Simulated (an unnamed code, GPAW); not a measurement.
# WSO (model structure): what the settings do to the optical spectrum

Aim: to see which settings the spectrum of WSO (model structure) depends on. The structure is a model built here, which may or may not match a known phase. The cell is first relaxed with the unnamed code.

Calculated with GPAW 26.7.0; DFT, PBE, plane-wave PAW (GPAW data sets), scalar-relativistic, RPA, optical limit.

### 1. The structure

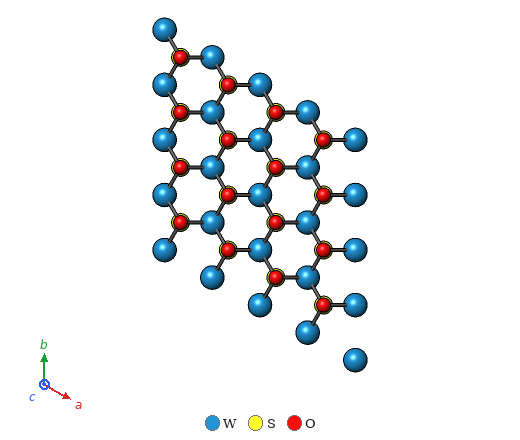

Start, viewed from above; tungsten blue, sulfur yellow, oxygen red. 4×4×1 cells are drawn. Bonds to atoms that aren't drawn are left out. Some periodic images of atoms are drawn too.

The cell holds 3 atoms: 1 W, 1 S and 1 O. Cell: a = 2.880 Å, b = 2.880 Å, c = 29.460 Å, α = 90.0°, β = 90.0°, γ = 120.0°. The S of the upper face replaced by O in a single layer of WS2. Vacuum lies along c. The height across the vacuum is the one that the program set for its solve, not the one typed.

### 2. Relaxation

The structure was built or cut out here, so it is relaxed before any spectrum is computed.

This step: DFT, PBE, plane-wave PAW, default files, scalar-relativistic, relaxation (unnamed code).

input.yaml reads:

```yaml
crystal:
  lattice:
    - [2.8799516066, 2.9e-09, 0.0]
    - [-1.4399758058, 2.4941112515, 0.0]
    - [0.0, 0.0, 19.125]
  atoms:
    - { symbol: W, position: [0.0, 0.0, 0.5] }
    - { symbol: S, position: [0.3333333333, 0.6666666667, 0.42600938] }
    - { symbol: O, position: [0.3333333333, 0.6666666667, 0.57399062] }
  periodic: [true, true, false]
kpoints:
  mp_grid: { grid: [9, 9, 1] }
scf:
  occupations: { method: fermi_dirac, width: 0.05 }
hamiltonian:
  xc: pbe
output:
  forces: true
  stress: true
relax:
  f_tol: 0.02
  max_steps: 50
  cell: {}
```

Run with:

```
dft run input.yaml --threads 1 --pin off --max-ram 4096MiB --backend cpu --events-out ev --progress --plain --runs-dir out
```

Numbers of over 12 decimals in the logs are rounded to 6 here.

The program printed:

```text
[...]
F+E_penalty+E_count = -11855.67721534 eV   max|allowed force component| = 6.500e-4 eV/Å   (the final SCF, on the basis selected at the relaxed cell)
  cell:  # Å, volume = 230.4102 Å³
    - [3.005157, 3.0191641659438577e-9, 0]
    - [-1.502578, 2.602542, 0]
    - [0, 0, 29.46028243]
  atoms:
    - { symbol: W, position: [2.668080997156827e-17, 5.1352432735995534e-17, 0.329897] }
    - { symbol: S, position: [0.333333, 0.666667, 0.274403] }
    - { symbol: O, position: [0.333333, 0.666667, 0.369468] }
[key lines of the parts left out:]
SCF converged after 7 iterations
Free energy (F): -11855.677215 eV
Fermi energy:    -4.855308 eV
P = ½ c Tr σ = 0.0175 N/m
```

Elapsed: 41 s, on 1 thread of Arm Neoverse V1, shared host; peak memory 0.38 GiB.

With the open boundary the program solves in a cell lengthened to 29.5 Å along the normal; volumes below are of that cell.

Relaxation path:

```csv
step,energy less that of the first step (eV),largest force component (eV/Å),volume (Å³)
1,0.0000,11.2222,211.61
2,-1.4683,1.6132,232.78
3,-1.5335,0.1429,229.39
4,-1.5338,0.0105,230.18
5,-1.5339,0.0064,230.00
6*,-1.5456,0.0072,230.00
7,-1.5455,0.0006,230.41
8*,-1.5457,0.0006,230.41
```

Relaxation steps marked * repeat the geometry before them on a plane-wave basis chosen anew for their cell, so energy and pressure can jump there.

Forces are held to the 6 operations that the run works with; a distortion that breaks them can't arise in this run.

```csv
cell as run,before,after,change
a (Å),2.880,3.005,+4.3 %
b (Å),2.880,3.005,+4.3 %
```

The atoms that moved most (Å, along periodic axes as changes of fractional coordinates times the final cell, across vacuum about the mean position):

```csv
atom,dx,dy,dz,length
W1,0.000,0.000,0.156,0.156
O3,0.000,0.000,-0.093,0.093
S2,0.000,0.000,-0.063,0.063
```

Final coordinates:

```xyz
3
Lattice="3.0052 0.0000 0.0000 -1.5026 2.6025 0.0000 0.0000 0.0000 29.4603" Properties=species:S:1:pos:R:3
W     0.0000    0.0000    9.7189
S     0.0000    1.7350    8.0840
O     0.0000    1.7350   10.8846
```

The relaxation ends with a largest force component of 6.5e-4 eV/Å.

### 3. Ground state

The self-consistent density comes first; it also tells whether there is a gap, which decides the occupations and the need for a Drude term.

This step: DFT, PBE, plane-wave PAW (GPAW data sets), scalar-relativistic, ground state (GPAW 26.7.0).

The cell differs from the one that the last finished run ended in (c 29.460 → 19.125 Å).

gs.py reads:

```python
from ase import Atoms
from ase.dft.bandgap import bandgap
from gpaw import GPAW, PW, FermiDirac

atoms = Atoms(['W', 'S', 'O'],
              cell=[[3.005156519214, 0.000000003001, 0.000000000000],
                    [-1.502578262206, 2.602541886487, 0.000000000000],
                    [0.000000000000, 0.000000000000, 19.125000000000]],
              scaled_positions=[[0.000000000000, 0.000000000000, 0.512263274100],
                                [0.333333333333, 0.666666666667, 0.426780474600],
                                [0.333333333333, 0.666666666667, 0.573219525400]],
              pbc=[True, True, False])
atoms.calc = GPAW(mode=PW(500), xc='PBE', kpts={'size': (9, 9, 1), 'gamma': True},
                  occupations=FermiDirac(0.05), maxiter=150, txt='gs.txt')
print('energy (eV)', atoms.get_potential_energy())
print('Fermi level (eV)', atoms.calc.get_fermi_level())
print('valence electrons', atoms.calc.get_number_of_electrons())
print('gap (eV)', bandgap(atoms.calc, output=None)[0])
print('direct gap (eV)', bandgap(atoms.calc, direct=True, output=None)[0])
atoms.calc.write('gs.gpw')
```

Run with:

```
OMP_NUM_THREADS=1 python gs.py
```

The program printed:

```text
__  _  _
 | _ |_)|_||  |
 |__||  | ||/\| - 26.7.0

Versions:
  Python: 3.12.14
  ASE:    3.29.0
  Numpy:  2.5.5
  Scipy:  1.18.1
  Libxc:  7.0.0

Input parameters:
  mode=PW(ecut=500.0),
  kpts=MonkhorstPack(size=(9, 9, 1), gamma=True),
  maxiter=150,
  occupations=Occupations(name='fermi-dirac', width=0.05, fixmagmom=False),
  xc=XC(name='PBE')

Diagonalizing LCAO Hamiltonian
Converting LCAO to pw mode

         O

[...]
|         18 |         3.354 |     0.000 |
|         19 |         4.268 |     0.000 |

Gap: 1.546 eV
Transition (v -> c):
  (s=0, k=0, n=12, [0.00, 0.00, 0.00]) -> (s=0, k=6, n=13, [0.33, 0.33, 0.00])
Direct/indirect transitions are different
Direct gap: 2.327 eV
Transition at: (s=0, k=0, n=12, [0.00, 0.00, 0.00])
vacuum-level: 4.185  # V

--- standard output ---
energy (eV) -24.306015
Fermi level (eV) -0.656967
valence electrons 26.0
gap (eV) 1.546276
direct gap (eV) 2.327261
[key lines of the parts left out:]
Converged in 15 steps
Free energy:     -24.306015
dipole moment: (-7.845454, -8.401592, -0.090423)  # |e|*Ang
```

Read-outs, printed or worked out from the files:

- energy: -24.31 eV
- Fermi energy: -0.6570 eV
- gap on the k-mesh: 1.546 eV
- direct gap on the mesh: 2.327 eV
- electrons: 26

There is a gap, 1.55 eV on this mesh (points off the mesh can give less), so no carriers' term is needed.

### 4. Bands for the response

The response needs many more empty bands than the density does.

This step: DFT, PBE, plane-wave PAW (GPAW data sets), scalar-relativistic, bands at fixed density (GPAW 26.7.0).

nscf.py reads:

```python
from ase.dft.bandgap import bandgap
from gpaw import GPAW, FermiDirac

calc = GPAW('gs.gpw').fixed_density(kpts={'size': (24, 24, 1), 'gamma': True}, nbands=50, convergence={'bands': 44},
                                    occupations=FermiDirac(0.001), txt='nscf.txt')
print('gap (eV)', bandgap(calc, output=None)[0])
print('direct gap (eV)', bandgap(calc, direct=True, output=None)[0])
print('top band over the Fermi level (eV)', min(calc.get_eigenvalues(kpt=k)[43] for k in range(len(calc.get_ibz_k_points()))) - calc.get_fermi_level())
calc.write('full.gpw', mode='all')
```

Run with:

```
OMP_NUM_THREADS=1 python nscf.py
```

The program printed:

```text
Diagonalizing LCAO Hamiltonian
Converting LCAO to pw mode
convergence criteria:
- Maximum integral of absolute [eigenst]ate change: 4e-08 eV^2 / valence electron
maximum number of iterations: 150

SCF iterations
|iter     |      energy | eigst |  dens |
|iter:   1||             | +3.40 |       |
|iter:   2||             | +1.97 |       |
|iter:   3||             | +0.95 |       |
[...]
|iter:  14||             | -6.45 |       |
|iter:  15||             | -6.99 |       |
|iter:  16||             | -7.47c|       |
SCF steps: 16
  __  _  _
 | _ |_)|_||  |
 |__||  | ||/\| - 26.7.0

Versions:
  Python: 3.12.14
  ASE:    3.29.0
  Numpy:  2.5.5
  Scipy:  1.18.1
  Libxc:  7.0.0

Input parameters:
  mode=PW(ecut=500.0),
  convergence={'bands': 44},
  gpts=array([ 16,  16, 100]),
  kpts=MonkhorstPack(size=(24, 24, 1), gamma=True),
  maxiter=150,
  nbands=50,
  occupations=Occupations(name='fermi-dirac', width=0.001, fixmagmom=False),
  parallel={},
  xc=XC(name='PBE')

--- standard output ---
gap (eV) 1.546276
direct gap (eV) 2.319972
top band over the Fermi level (eV) 18.045030
```

This step gave:

- direct gap on the mesh: 2.320 eV

### 5. Dielectric function, RPA

Transitions between filled and empty bands, summed over the zone, give the optical response, so mesh, band count and broadening shape it.

The induced potential is part of this response.

This step: DFT, PBE, plane-wave PAW (GPAW data sets), scalar-relativistic, RPA, optical limit (GPAW 26.7.0).

df.py reads:

```python
from gpaw.response.df import DielectricFunction

df = DielectricFunction('full.gpw', frequencies={'type': 'nonlinear', 'domega0': 0.03, 'omega2': 8},
                        ecut=50,
                        eta=0.2,
                        nbands=44,
                        truncation='2D',
                        txt='df.txt')
for direction in ['x', 'z']:
    df.get_polarizability(xc='RPA', direction=direction, filename=f'df_{direction}.csv')
```

Run with:

```
OMP_NUM_THREADS=1 python df.py
```

The program printed:

```text
Using integrator: PointIntegrator
NonLinearFrequencyDescriptor(from 0.000 to 101.651 eV, 542 points)
Nonperiodic BCs:  [False False  True]
Using integrator: PointIntegrator
NonLinearFrequencyDescriptor(from 0.000 to 101.651 eV, 542 points)
Nonperiodic BCs:  [False False  True]

Calculating chi0 body with:
    Ground state adapter containing:
    Number of spins: 1
    Number of kpoints: 576
    Number of irreducible kpoints: 61
    Number of completely occupied states: 13
    Number of partially occupied states: 13

    Linear response parametrization:
    q_c: [0.0, 0.0, 0.0]
[...]
Calculating chi0 optical extensions with:
    Ground state adapter containing:
    Number of spins: 1
    Number of kpoints: 576
    Number of irreducible kpoints: 61
    Number of completely occupied states: 13
    Number of partially occupied states: 13

    Linear response parametrization:
    Number of frequency points: 542
    Planewave cutoff: 50.0
    Number of bands: 44
    Number of planewaves: 125
    Broadening (eta): 0.2
Integrating chi0 head and wings.

Symmetries of q_c:
    Direct symmetries (Uq -> q): 6
    Indirect symmetries (TUq -> q): 6
In total 12 allowed symmetries.

61 groups of equivalent kpoints. 89.409722% reduction.

Integral kind: spectral function wings
```

This step gave:

```
static polarisability along x : 4.490 Å
strongest absorbance peak     : 4.983 eV
peak absorbance               : 17.42 %
```

The absorbance of the free sheet, E ∥ x has structure finer than the step of the table below, so its rows give means over 1 eV, whole bins alone (the curve runs from 0 to 17.9 eV). Peaks (eV: height): 5.0: 17.4, 8.5: 12.9.

Values under the direct gap are tails of Lorentzian lines. Table of absorbance of the free sheet, E ∥ x by photon energy; means over each step:

```csv
photon energy (eV),"absorbance of the free sheet, E ∥ x (%)"
1,0.105
2,1.57
3,8.65
4,10.9
5,15.0
6,12.6
7,10.5
8,11.9
9,11.2
10,8.71
11,8.06
12,8.01
13,6.06
14,5.77
15,5.25
16,5.47
17,4.90
```

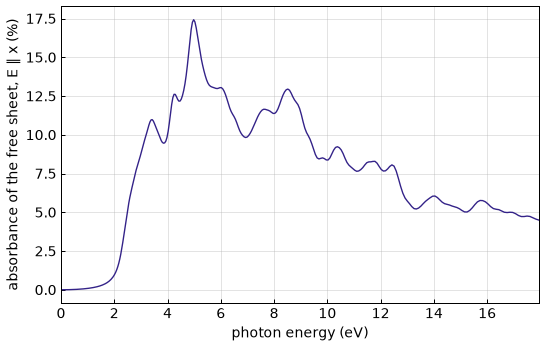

Absorbance of the free sheet, E ∥ x against photon energy.

### 6. Scissors of 1.5 eV

A scissors shift moves all empty bands up rigidly, as a cheap stand-in for the quasiparticle correction.

Changes to df.py since step 5:

```diff
@@ -7,4 +7,5 @@
                         truncation='2D',
+                        eshift=1.5,
                         txt='df.txt')
-for direction in ['x', 'z']:
+for direction in ['x']:
     df.get_polarizability(xc='RPA', direction=direction, filename=f'df_{direction}.csv')
```

Run with:

```
OMP_NUM_THREADS=1 python df.py
```

The program printed:

```text
Using integrator: PointIntegrator
NonLinearFrequencyDescriptor(from 0.000 to 101.651 eV, 542 points)
Nonperiodic BCs:  [False False  True]
Using integrator: PointIntegrator
NonLinearFrequencyDescriptor(from 0.000 to 101.651 eV, 542 points)
Nonperiodic BCs:  [False False  True]

Calculating chi0 body with:
    Ground state adapter containing:
    Number of spins: 1
    Number of kpoints: 576
    Number of irreducible kpoints: 61
    Number of completely occupied states: 13
    Number of partially occupied states: 13

    Linear response parametrization:
    q_c: [0.0, 0.0, 0.0]
[...]
Calculating chi0 optical extensions with:
    Ground state adapter containing:
    Number of spins: 1
    Number of kpoints: 576
    Number of irreducible kpoints: 61
    Number of completely occupied states: 13
    Number of partially occupied states: 13

    Linear response parametrization:
    Number of frequency points: 542
    Planewave cutoff: 50.0
    Number of bands: 44
    Number of planewaves: 125
    Broadening (eta): 0.2
Integrating chi0 head and wings.

Symmetries of q_c:
    Direct symmetries (Uq -> q): 6
    Indirect symmetries (TUq -> q): 6
In total 12 allowed symmetries.

61 groups of equivalent kpoints. 89.409722% reduction.

Integral kind: spectral function wings
```

Read-outs, printed or worked out from the files:

```
static polarisability along x : 3.403 Å
strongest absorbance peak     : 6.479 eV
peak absorbance               : 21.48 %
```

The absorbance of the free sheet has structure finer than the step of the table below, so its rows give means over 1 eV, whole bins alone (the curve runs from 0 to 17.9 eV). Peaks (eV: height): base run 5.0: 17.4, 8.5: 12.9; scissors of 1.5 eV 6.5: 21.5, 10.0: 14.9.

The runs together. Table of absorbance of the free sheet by photon energy; means over each step:

```csv
photon energy (eV),base run (%),scissors of 1.5 eV (%)
1,0.105,0.0298
2,1.57,0.151
3,8.65,0.717
4,10.9,7.46
5,15.0,13.9
6,12.6,17.0
7,10.5,17.4
8,11.9,13.5
9,11.2,13.0
10,8.71,14.1
11,8.06,10.6
12,8.01,9.73
13,6.06,8.98
14,5.77,8.13
15,5.25,6.19
16,5.47,6.14
17,4.90,5.92
```

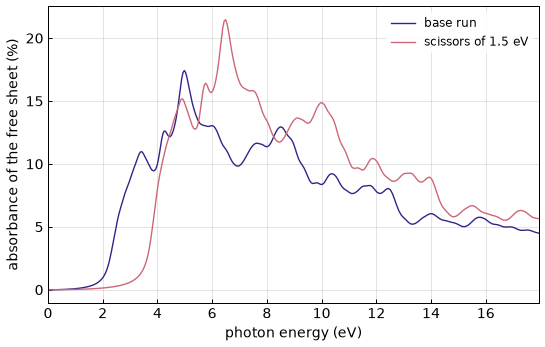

Absorbance of the free sheet, plotted against photon energy.

The static polarisability goes from 4.49 to 3.40 Å and the strongest peak goes from 4.98 to 6.48 eV.

### 7. Tetrahedron sum

Tetrahedron integration interpolates energies linearly between mesh points.

Changes to df.py since step 6:

```diff
@@ -7,3 +7,3 @@
                         truncation='2D',
-                        eshift=1.5,
+                        integrationmode='tetrahedron integration',
                         txt='df.txt')
```

Run with:

```
OMP_NUM_THREADS=1 python df.py
```

The program printed:

```text
Using integrator: TetrahedronIntegrator
NonLinearFrequencyDescriptor(from 0.000 to 101.651 eV, 542 points)
Nonperiodic BCs:  [False False  True]
Using integrator: TetrahedronIntegrator
NonLinearFrequencyDescriptor(from 0.000 to 101.651 eV, 542 points)
Nonperiodic BCs:  [False False  True]

Calculating chi0 body with:
    Ground state adapter containing:
    Number of spins: 1
    Number of kpoints: 576
    Number of irreducible kpoints: 61
    Number of completely occupied states: 13
    Number of partially occupied states: 13

    Linear response parametrization:
[...]
61 groups of equivalent kpoints. 89.409722% reduction.

Calculating chi0 optical extensions with:
    Ground state adapter containing:
    Number of spins: 1
    Number of kpoints: 576
    Number of irreducible kpoints: 61
    Number of completely occupied states: 13
    Number of partially occupied states: 13

    Linear response parametrization:
    Number of frequency points: 542
    Planewave cutoff: 50.0
    Number of bands: 44
    Number of planewaves: 125
    Broadening (eta): 0.2
Integrating chi0 head and wings.

Symmetries of q_c:
    Direct symmetries (Uq -> q): 6
    Indirect symmetries (TUq -> q): 6
In total 12 allowed symmetries.

61 groups of equivalent kpoints. 89.409722% reduction.
```

This step gave:

```
static polarisability along x : 4.413 Å
strongest absorbance peak     : 4.982 eV
peak absorbance               : 17.08 %
```

The tetrahedron sum gives smoother curves; where it departs from the point sum, at least one of the two isn't converged on this mesh.

The absorbance of the free sheet has structure finer than the step of the table below, so its rows give means over 1 eV, whole bins alone (the curve runs from 0 to 17.9 eV). Peaks (eV: height): base run 5.0: 17.4, 8.5: 12.9; tetrahedron sum 5.0: 17.1, 8.5: 12.9.

The runs together. The absorbance of the free sheet by photon energy; means over each step:

```csv
photon energy (eV),base run (%),tetrahedron sum (%)
1,0.105,0.100
2,1.57,1.41
3,8.65,8.60
4,10.9,10.7
5,15.0,14.8
6,12.6,12.7
7,10.5,10.4
8,11.9,11.8
9,11.2,11.2
10,8.71,8.75
11,8.06,7.95
12,8.01,7.92
13,6.06,6.01
14,5.77,5.66
15,5.25,5.23
16,5.47,5.47
17,4.90,4.92
```

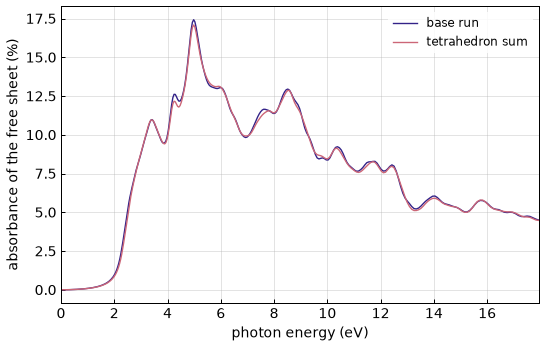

Absorbance of the free sheet against photon energy.

The static polarisability goes from 4.49 to 4.41 Å and the strongest peak stays at 4.98 eV.

[end of part 1 of 2]

[Machine, clock and banner lines and Python warnings are left out of the logs.]

[Logs are printed without paths, hosts, clocks, repeated set-up lines and the standing remarks that a program may print on its own settings, such as how far it seeks lower states.]

[Hosts, paths, dates, database ids (printed as entryN), source tags and the programs' standing remarks are cut or masked in the printed files.]
